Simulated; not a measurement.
**Run report: TiAl, single-point calculation**

The run: single-point calculation of TiAl (Pm-3m, 2 atoms in the cell). Method and program: DFT PBE, scalar-relativistic, plane waves, PAW, no spin polarisation.

The structure derives from an entry of the Crystallography Open Database. Figures and captions count atoms from 1; the log counts them from 0 in places.

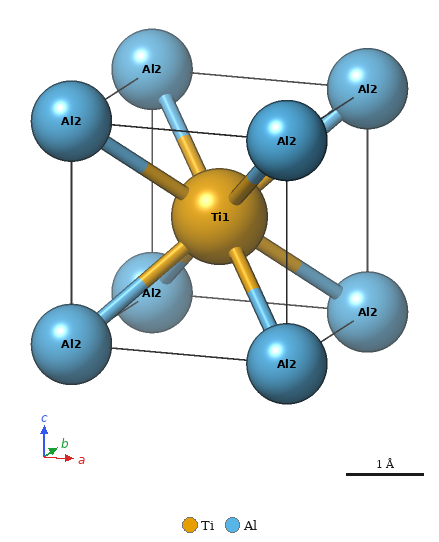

**Figure 1.** The input geometry (ball-and-stick view of the cell of the calculation, seen slightly off an axis; atoms are numbered from 1 in the order of the input). Near neighbours in the crystal (not all of them lie inside the picture): Ti has 8 Al at 2.61 Å; Al has 8 Ti at 2.61 Å.

The input:
```yaml
crystal:
  lattice:
    - [3.018, 0.0, 0.0]
    - [0.0, 3.018, 0.0]
    - [0.0, 0.0, 3.018]
  atoms:
    - { symbol: Ti, position: [0.5, 0.5, 0.5] }
    - { symbol: Al, position: [0.0, 0.0, 0.0] }
basis:
  ecutwfc: 420
kpoints:
  mp_grid: { grid: [6, 6, 6] }
hamiltonian:
  xc: pbe
scf:
  occupations: { method: gaussian, width: 0.1 }
output:
  forces: true
  stress: true
  eigenvalues: true
```

Launch command:
```bash
dft run input.yaml --threads 2 --pin off --max-ram 5120MiB --backend cpu --events-out ev --progress --plain --runs-dir out
```

Output:
```
Engine: dft, aarch64-unknown-linux-gnu
Pseudopotentials: kind: paw
Pseudopotential: Ti, paw, valence charge 12, recommended cutoff 420 eV (normal), Ti.paw
Pseudopotential: Al, paw, valence charge 3, recommended cutoff 420 eV (normal), Al.paw
Functional definition: PBE
  parameter kappa = 0.804
  parameter beta = 0.06672455060314922
  exchange = pbe_x(kappa = kappa, mu = beta*pi^2/3)
  correlation = pbe_c(beta = beta)
Crystal: 2 atoms, lattice volume = 27.489 Å³
Basis set: ecut = 420 eV, 515 PW (Γ), exchange–correlation on 48×48×48 points (8 copies of the dense FFT grid, shifted against one another)
Bands: 12, of which v1, the nominal top of the filled ones, is band 8 counted from 1 (7 counted from 0)
Symmetry: 48 space group operations
Space group: Pm-3m (ITA 221), of the structure as read, at distance tolerance 3.0e-5 Å
k-points: 20 of 216
Non-local potential: Ti, projectors of the file, l = 0: 3, l = 1: 2, l = 2: 3, l = 3: 1
Non-local potential: Al, projectors of the file, l = 0: 2, l = 1: 2, l = 2: 1
PAW form: soft (Blöchl's): semilocal exchange-correlation on the pseudo side does not see the compensation charge
PAW one-centre angular grid: Ti, 590 points (default); XC on 64 Gauss nodes
PAW one-centre angular grid: Al, 110 points (default); XC on 64 Gauss nodes
Initial density: superposition of atomic densities (neutral atoms: chi_scale 0, normalization atom), corrected by the library's trained network
Initial wavefunctions: pseudopotential atomic-orbital guess
Functional: x = pbe(κ = 0.804, μ = 0.2195149727645171), c = pbe(β = 0.06672455060314922)
SCF iter   1: F=—  HF=-3037.383841 eV  |F-HF|=—  |Δ(HF+E_count)|=         —  Δρ=8.45e-3  dr2=2.65e-2  ethr=1.77e-3  ⟨swp⟩=5.0  Hψ=1231  notcnv=0
preconditioner: auto → none  [insulator: Δε(μ)=0.147 eV  Ē_g=6.041 eV  σ=0.100 eV  W_gap=0.70  n_scr=6 (ndim 8)  ℏωp=18.7 eV  f_vac=0.000  D(μ)=2.14/eV (n_scr^D=26)  ε∞_Penn≈10.6]
SCF iter   2: F=—  HF=-3037.377622 eV  |F-HF|=—  |Δ(HF+E_count)|=   6.22e-3  Δρ=2.77e-3  dr2=2.81e-3  ethr=1.77e-4  ⟨swp⟩=1.8  Hψ=424  notcnv=0  defer=1
SCF iter   3: F=—  HF=-3037.376951 eV  |F-HF|=—  |Δ(HF+E_count)|=   6.71e-4  Δρ=3.08e-4  dr2=1.52e-5  ethr=1.87e-5  ⟨swp⟩=2.0  Hψ=284  notcnv=0  defer=2
SCF iter   4: F=—  HF=-3037.376913 eV  |F-HF|=—  |Δ(HF+E_count)|=   3.78e-5  Δρ=5.22e-5  dr2=2.55e-7  ethr=1.02e-7  ⟨swp⟩=2.0  Hψ=298  notcnv=0  defer=2
iter 5 did not close the SCF: its close was put off for the readings that it lacked (scf_convergence_deferred on its scf_iter line)
SCF iter   5: F=-3037.376914 eV  HF=-3037.376914 eV  |F-HF|=2.60e-9  |Δ(HF+E_count)|=   1.99e-7  Δρ=3.09e-6  dr2=2.67e-9  ethr=1.70e-9  ⟨swp⟩=2.1  Hψ=305  notcnv=0  defer=2
SCF iter   6: F=-3037.376914 eV  HF=-3037.376914 eV  |F-HF|=9.09e-13  |Δ(HF+E_count)|=  7.50e-10  Δρ=1.64e-7  dr2=2.21e-12  ethr=1.78e-11  ⟨swp⟩=2.1  Hψ=835  notcnv=0
SCF 1 converged in 6 iterations: F = -3037.376914 eV  dr2 = 2.21e-12
  greatest PAW one-centre occupation: 0.999 electrons in one spin orbital (limit 2), on the Ti atom at site 0 (counted from 0), in its partial waves of l = 0
SCF converged after 6 iterations
Free energy (F): -3037.376914 eV
Harris-Foulkes:  -3037.376914 eV  (|F-HF|=9.09e-13)
Internal energy: -3037.366712 eV  (E = F + TS)
E sigma→0 (E₀):  -3037.371813 eV
Entropy (-TS):   -0.010202 eV (-5.101 meV/atom)
Fermi energy:    13.670980 eV
--- Per-component energies (eV) ---
  E_band       = -128.555862
  E_kinetic    = 303.682703
  E_local      = -941.144079  (includes V_loc(G=0)·N_el)
  E_nonlocal   = 20.192368
  E_hartree    = 410.254901
  E_xc         = -140.353091
  E_vxc        = -155.070757  (∫ρ·V_xc dr)
  E_paw        = -1516.638686  (= ΣΔE_a)
  E_vpaw       = -176.726025  (= ΣTr[D̂ρ^β])
  E_aug_tail   = 0.000114  (compensation charges beyond the density's cutoff)
  E_ewald      = -1173.360943
  E_smearing   = -0.010202  (= −TS)
  E_closure    = 0.000000  (closes the sum)
  Σ components = -3037.376914   (vs F -3037.376914, Δ=0.00e0)
--- Forces (eV/Å), atoms counted from 1 ---
  atom   1  Ti     0.00000000     0.00000000     0.00000000
  atom   2  Al    -0.00000000     0.00000000     0.00000000
  max |Σ_I F_I| component: 6.51e-30 eV/Å
--- Stress (GPa, compression-positive) ---
       24.923615      -0.000000       0.000000
       -0.000000      24.923615       0.000000
        0.000000       0.000000      24.923615
  P = ⅓ Tr σ = 24.9236 GPa (249.236 kbar)
--- Band table (eV; the first three rows and the last of 20) ---
  k-point 0: bands = ["-42.8717", "-19.0679", "-19.0679", "-19.0679", "3.7165", "11.8148", "11.8148", "15.8553", "15.8553", "15.8553", "18.9110", "18.9110"]
  k-point 1: bands = ["-42.8642", "-19.1451", "-19.0612", "-19.0612", "4.2183", "11.5654", "12.0490", "15.1385", "15.1385", "15.9200", "17.6069", "19.9591"]
  k-point 2: bands = ["-42.8492", "-19.2968", "-19.0477", "-19.0477", "5.6290", "10.0910", "12.5972", "14.2155", "14.2155", "16.0535", "17.0779", "21.0588"]
  k-point 19: bands = ["-42.7851", "-19.2848", "-19.2848", "-19.2848", "10.0634", "10.0634", "10.0634", "15.2750", "17.0776", "17.0776", "17.0776", "17.1141"]
```

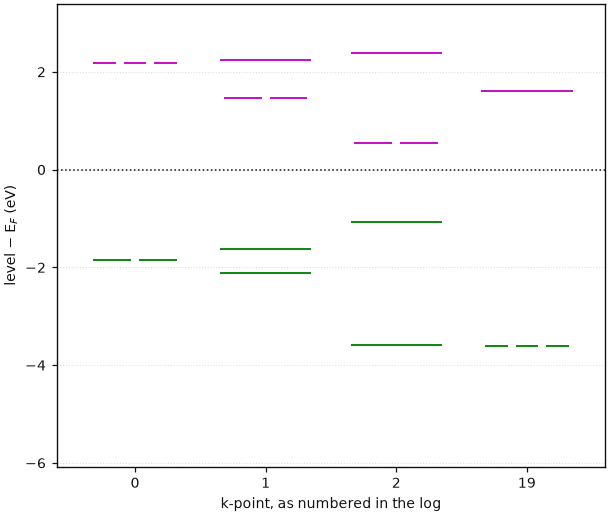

**Figure 2.** Kohn–Sham levels near the Fermi level (dotted) at the few k-points that the log prints; levels within 0.02 eV of each other stand side by side. The system is metallic on the full mesh.

Summary:

```csv
quantity,value
outcome,converged
space group (tolerance 0.01 Å),Pm-3m (221)
electrons treated,15
free energy,−3037.3769 eV
Fermi energy,13.671 eV
gap on the k-point mesh,none (metallic)
pressure,24.92 GPa
largest force (length of the vector),under 0.001 eV/Å
hardware,"2 threads of Arm Neoverse V1, 24 GiB of memory available, shared host"
wall time,0.53 s (CPU time 0.87 s)
peak memory,0.26 GiB
```

Notes:

The cell is under a pressure of 25 GPa at this level, so it is not at its equilibrium volume.
